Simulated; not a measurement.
**BGeNH+ (triplet): inputs that go wrong**

3 inputs are run for BGeNH+ (triplet) as typed; the log has to tell whether the result can be used and what must change.

Computed with an electronic-structure code, Gaussian basis. Level: the settings change from run to run.

27 further runs of the same task are left out: 14 that didn't finish, 13 set aside as unsound or not needed. Runs told in other sessions of the task aren't counted.

## 1. The system

The geometry is a PBE0/def2-TZVP stationary point (not a proven minimum) of the parent state, kept for this charge and spin. No spin-orbit coupling is included. The filled d shell of Ge may be among the frozen orbitals whatever the setting's name suggests.

4 atoms, charge 1, spin multiplicity 3.

Atoms are counted from 1 here; the program's logs count them from 0.

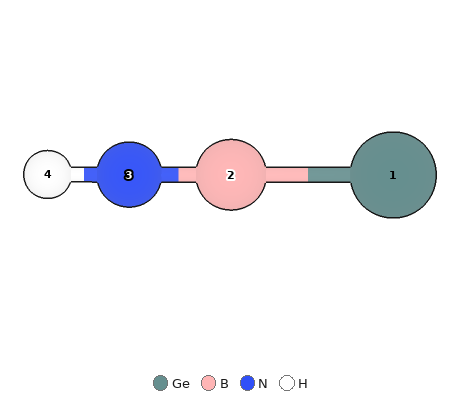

The structure; germanium teal, boron pink, nitrogen blue, hydrogen white; atoms are numbered from 1 in the order of the file.

## 2. Try 1

Contents of in.yaml:

```yaml
crystal:
  periodic: [false, false, false]
  atoms:
    - {symbol: Ge, position_ang: [0.000000, 0.000000, -2.347399]}
    - {symbol: B, position_ang: [0.000000, 0.000000, -0.374442]}
    - {symbol: N, position_ang: [0.000000, 0.000000, 0.865005]}
    - {symbol: H, position_ang: [0.000000, 0.000000, 1.856836]}
basis:
  gaussian: {orbitals: STO-3G}
total_charge: 1
correlation: {method: sc_nevpt2, electrons: all, active_space: {window: {electrons: 4, orbitals: 4}}}
magnetization: {spin_polarized: true, initial_magnetization: 2}
```

Run with:

```
dft run in.yaml --threads 1 --pin off --events-out ev --progress --plain --max-ram 2393MiB
```

The program printed:

```text
Error: invalid value for `correlation.active_space`: it starts from restricted Hartree–Fock orbitals; set hamiltonian.xc: hf without magnetization.spin_polarized
```

It took 0.03 s on 1 thread of Arm Neoverse V1, shared host.

What is wrong: The run was refused. An active space is asked on unrestricted orbitals. To mend it, drop spin_polarized: true.

## 3. Try 2

Contents of in.yaml:

```yaml
crystal:
  periodic: [false, false, false]
  atoms:
    - {symbol: Ge, position_ang: [0.000000, 0.000000, -2.347399]}
    - {symbol: B, position_ang: [0.000000, 0.000000, -0.374442]}
    - {symbol: N, position_ang: [0.000000, 0.000000, 0.865005]}
    - {symbol: H, position_ang: [0.000000, 0.000000, 1.856836]}
basis:
  gaussian: {orbitals: cc-pVDZ}
total_charge: 1
magnetization: {spin_polarized: false, initial_magnetization: 2}
correlation: {method: sc_nevpt2, electrons: outside_noble_gas, active_space: {window: {electrons: 4, orbitals: 4}, states: [{multiplicity: 3, irrep: E1u, weights: [1]}]}}
```

Same command.

The program printed:

```text
Functional definition: HF
  name "HF"
  cite "Fock, Z. Phys. 61, 126 (1930) doi:10.1007/BF01340294"
  parent pbe
  exchange = exact_x
  correlation = 0
1105 factors; integrals over basis functions are off by at most 1.8e-7 eV
mean field evaluation 1: about -58618.9173 eV, gradient 6.3e1 eV
mean field evaluation 2: about -58619.0170 eV, gradient 6.2e1 eV
mean field evaluation 4: about -58628.9253 eV, gradient 2.6e1 eV
mean field evaluation 8: about -58632.1550 eV, gradient 1.3e0 eV
mean field evaluation 16: about -58618.9173 eV, gradient 6.3e1 eV
mean field evaluation 32: about -58627.7153 eV, gradient 3.0e1 eV
mean field evaluation 64: about -58632.0386 eV, gradient 2.1e-6 eV
mean field evaluation 96: about -58631.8613 eV, gradient 1.4e-3 eV
mean field evaluation 128: about -58623.8067 eV, gradient 3.6e1 eV
mean field evaluation 160: about -58624.9612 eV, gradient 5.0e0 eV
mean field evaluation 192: about -58632.0381 eV, gradient 1.8e-1 eV
mean field -58632.16898087 eV, -2154.6924677353 hartree, gradient 3.5e-6 eV, S^2 2.000000; 10 other end points of the search recorded, 0 dependent functions left out
reference -58632.16898087 eV, -2154.6924677353 hartree; 23, 21 occupied and 37, 39 virtual orbitals, 1105 factors
Error: the irrep E1u is not accepted for these orbitals, which take A1, B1, B2, A2, or 1 to 4
```

Wall time 7 s (1 thread of Arm Neoverse V1, shared host).

What is wrong: The run stopped with an error. The symmetry label isn't among those of the (sub)group in which the program labels its orbitals. To mend it, name an irrep that the log lists.

## 4. Try 3

Contents of in.yaml:

```yaml
crystal:
  periodic: [false, false, false]
  atoms:
    - {symbol: Ge, position_ang: [0.000000, 0.000000, -1.242244]}
    - {symbol: B, position_ang: [0.000000, 0.000000, -0.198155]}
    - {symbol: N, position_ang: [0.000000, 0.000000, 0.457761]}
    - {symbol: H, position_ang: [0.000000, 0.000000, 0.982638]}
basis:
  gaussian: {orbitals: cc-pVDZ, point_charges: [{charge: -0.50, position_ang: [4.065, 0.390, 0.948]}]}
total_charge: 1
magnetization: {spin_polarized: false, initial_magnetization: 2}
correlation: {method: bccd, electrons: outside_noble_gas, diis_vectors: 1}
scf: {omitted_lower_state_checks: [cluster_reference]}
```

The command is unchanged.

The program printed, shortened:

```text
Functional definition: HF
  name "HF"
  cite "Fock, Z. Phys. 61, 126 (1930) doi:10.1007/BF01340294"
  parent pbe
[...]
643 factors; integrals over basis functions are off by at most 5.5e-4 eV
[...]
mean field -58525.59212560 eV, -2150.7758405445 hartree, gradient 2.8e-6 eV, S^2 2.000000; 9 other end points of the search recorded, 0 dependent functions left out
16 core orbitals not correlated: weight in the atoms' cores, before any rotation towards them, 0.986 or more for the frozen orbitals, at most 0.009 for the correlated occupied ones
reference -58525.59212560 eV, -2150.7758405445 hartree; 7, 5 occupied and 37, 39 virtual orbitals, 643 factors
second order -5.81847554 eV of doubles, -0.04199839 eV of singles
cycle   1  -6.27700674 eV  change   -4.2e-1 eV  update   5.0e-2
[...]
cycle  17  -6.43247315 eV  change    8.9e-6 eV  update   1.4e-5
Total energy: -58532.02459875 eV, -2151.0122295727 hartree
Checks for a lower state left out: cluster_reference
```

Run time: 6.5 s. Hardware: 1 thread of Arm Neoverse V1, shared host.

**Diagnosis.** The run converged, which proves nothing about the input. The coordinates are scaled by the bohr-ångström factor. The shortest distance is 0.52 Å, against 0.99 Å in the geometry of step 1. Its energy belongs to another geometry. Cure: restore the coordinates in ångström.

## 5. How the runs ended

| try | level | ended | cause | time |
| --- | --- | --- | --- | --- |
| 1 | NEVPT2(4,4)/STO-3G | refused | an active space is asked on unrestricted orbitals | 0.03 s |
| 2 | NEVPT2(4,4)/cc-pVDZ | stopped by an error | the symmetry label isn't among those of the (sub)group in which the program labels its orbitals | 7 s |
| 3 | BCCD on ROHF/cc-pVDZ | converged | the coordinates are scaled by the bohr-ångström factor | 6.5 s |

1 refused, 1 stopped by an error, 1 converged. The input that converges on a wrong geometry or spin is the dangerous one: no error points at it, so geometry and ⟨S²⟩ have to be checked.
